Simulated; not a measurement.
## Ca (Fm-3m, 1 atom in the cell): vibrational entropy S against temperature, fitted and tested on a withheld row

System: Ca (Fm-3m, 1 atom in the cell), 1 Ca in the cell. Cell as run: a = 3.857, b = 3.857, c = 3.857 Å, angles 60.0, 60.0, 60.0°, 1 atoms. From the study “Ca (Fm-3m, 1 atom in the cell): phonons and vibrational spectra”.

Method: DFT PBEsol, scalar-relativistic, plane waves, PAW. Settings shared by all rows: cutoff 420 eV, 16×16×16 k-mesh, 4×4×4 q-mesh, Methfessel-Paxton occupations, smearing width 0.2 eV. These are harmonic frequencies at zero temperature: anharmonic shifts, linewidths and thermal expansion are left out.

Harmonic thermodynamic functions per atom, from the density of states. Interpolated from a 4×4×4 q mesh.

The table, with one value held back:

```tsv
temperature (K)	vibrational entropy S (J/mol-atom/K)
0	0.00
50	5.56
100	16.58
200	31.81
300	41.51
400	48.54
500	54.04
600	?
700	62.37
800	65.69
900	68.61
1000	71.24
```

What vibrational entropy S should the row at temperature = 600 K hold? Fit a suitable law to the other rows.

**Law.** At high temperature the harmonic entropy is S = 3R [ln(T/θ₀) + 1] + b/T², with kθ₀ the geometric mean of ħω, so S − 3R ln T is a straight line in 1/T² (3R = 24.943 J/(mol K), T in K). Only rows from 300 K up are used. In symbols, S − 3R ln T = c0 + c1 (10⁴/T²), with vibrational entropy S in J/mol-atom/K.

**Fit.** Least squares on 7 rows: the means are 0.0388556 for 10⁴/T² and -100.979 for S − 3R ln T; the sums about the means are Sxx = 0.00819644 and Sxy = 0.0247285. So c1 = Sxy/Sxx = 3.017 and c0 = -100.979 − c1 × 0.0388556 = -101.096.

```tsv
temperature (K)	10⁴/T²	S − 3R ln T	computed	fit	computed − fit
300	0.11111	-100.7617	41.51	41.511	-0.001
400	0.0625	-100.9075	48.54	48.540	0.000
500	0.04	-100.9735	54.04	54.038	0.002
700	0.020408	-101.0362	62.37	62.372	-0.002
800	0.015625	-101.0469	65.69	65.688	0.002
900	0.012346	-101.0649	68.61	68.616	-0.006
1000	0.01	-101.0629	71.24	71.237	0.003
```

The intercept is 3R (1 − ln θ₀), so θ₀ = exp(1 − c0/3R) = 156 K, or 109 cm⁻¹.

**Prediction.** At temperature = 600 K, 10⁴/T² = 0.027778, the fit gives S − 3R ln T = -101.0122, so the law predicts 58.549 J/mol-atom/K. The computed value is 58.55 J/mol-atom/K, within one unit of its last digit of the prediction. The row lies between fitted rows, so this is an interpolation.

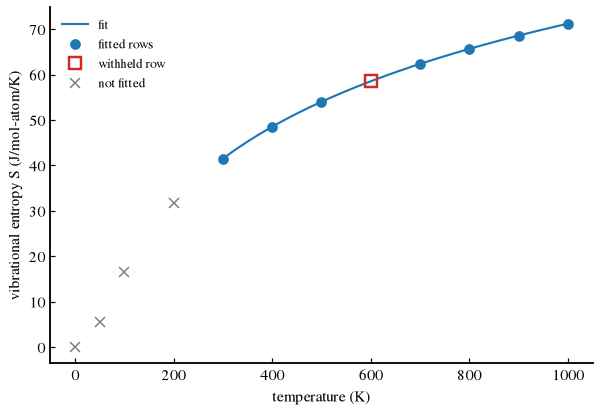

The rows, the fitted law and the withheld row.

The run (DFPT phonons, PBEsol, Ca, 1 atom, k-mesh 16×16×16, cutoff 420 eV, q-mesh 4×4×4) took 1.8 min on 4 threads of Arm Neoverse V2, shared host.

[Logs are printed without paths, hosts, clocks, repeated set-up lines and the standing remarks that a program may print on its own settings, such as how far it seeks lower states.]

[Hosts, paths, dates, database ids (printed as entryN), source tags and the programs' standing remarks are cut or masked in the printed files.]
